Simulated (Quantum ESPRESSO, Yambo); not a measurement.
Related calculations, starting from BaTiO3 (P4mm).

The database entry behind the starting cell differs from later determinations by our own check (c/a about 0.6 % short), so it need not match the best structure at ambient conditions.

```xyz
5
Lattice="3.9998 0.0000 0.0000 0.0000 3.9998 0.0000 0.0000 0.0000 4.0180" Properties=species:S:1:pos:R:3 pbc="T T T"
Ba    0.0000    0.0000   -0.0005
Ti    1.9999    1.9999    1.9452
O     1.9999    1.9999    0.1038
O     1.9999    0.0000    2.0756
O     0.0000    1.9999    2.0756
```

Geometry: measured (diffraction); atoms relaxed with PBE. The runs that relaxed it are not among those shown. Spin-orbit coupling is left out unless a run names it.

Gaps on the mesh. One mesh (4×4×4), Godby-Needs plasmon pole, 165 bands in every cell; hydrostatic strain per length. Fractional positions are the same in all cells, though this structure has free coordinates, so these are clamped-ion slopes. Program: Yambo 5.3.0.

| run | strain (%) | PBE gap (eV) | G0W0 gap (eV) |
| --- | --- | --- | --- |
| -2 % | -2 | 1.979 | 3.507 |
| -1 % | -1 | 1.915 | 3.416 |
| +0 % | 0 | 1.850 | 3.322 |
| +2 % | 2 | 1.722 | 3.129 |

Q: Fit the last column against the strain by a parabola and predict the withheld run, +1 % (strain = 1). How good is the prediction?

A parabola y = a + b x + c x² by least squares on 4 rows; the slopes between neighbouring rows, -0.0910, -0.0933 and -0.0968 eV per %, show how far the series bends.

G0W0: 3.322 −0.0945 x −0.00117 x² eV, with an r.m.s. residual of 0.000 eV. It predicts 3.227 eV; the run gave 3.226 eV, a miss of −0.001 eV, 0 % of the range of the series. The prediction is good.

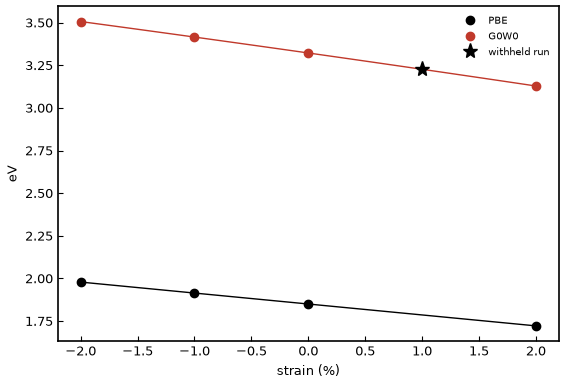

The fit and the withheld run.

At zero strain the slopes are −64 (PBE) and −94 (G0W0) meV per %. A change of 1 % in length is 3 % in volume, so the volume deformation potential of this gap is -3.15 eV in G0W0.

Limits: not at the basis limit; no spin-orbit coupling; coarse k mesh.

Wall times in the study that this comes from, which may hold more runs than are used here (PBE, BaTiO3, 5 atoms, cutoff 76 Ry), all on 8 MPI ranks of Arm Neoverse V2, shared host:

| program | run | k-mesh | bands | runs | wall time |
| --- | --- | --- | --- | --- | --- |
| Quantum ESPRESSO's pw.x | SCF | 6×6×6 | – | 5 | 13 to 15 s each |
| Quantum ESPRESSO's pw.x | states at fixed density | 4×4×4 | 165 | 5 | 19 to 21 s each |

Each time is that of one step. Some steps read the files of earlier runs, which need not all be listed here.

[Paths, hosts, dates, memory and timing lines, banners, echoed tables and standing remarks are left out of the program output.]

[Logs are printed without paths, hosts, clocks, repeated set-up lines and the standing remarks that a program may print on its own settings, such as how far it seeks lower states.]

[Runs of the session that timed out or met a known fault of the program may be left out.]

[Hosts, paths, dates, database ids (printed as entryN), source tags and the programs' standing remarks are cut or masked in the printed files.]

[This study's Quantum ESPRESSO runs used version 7.5.]
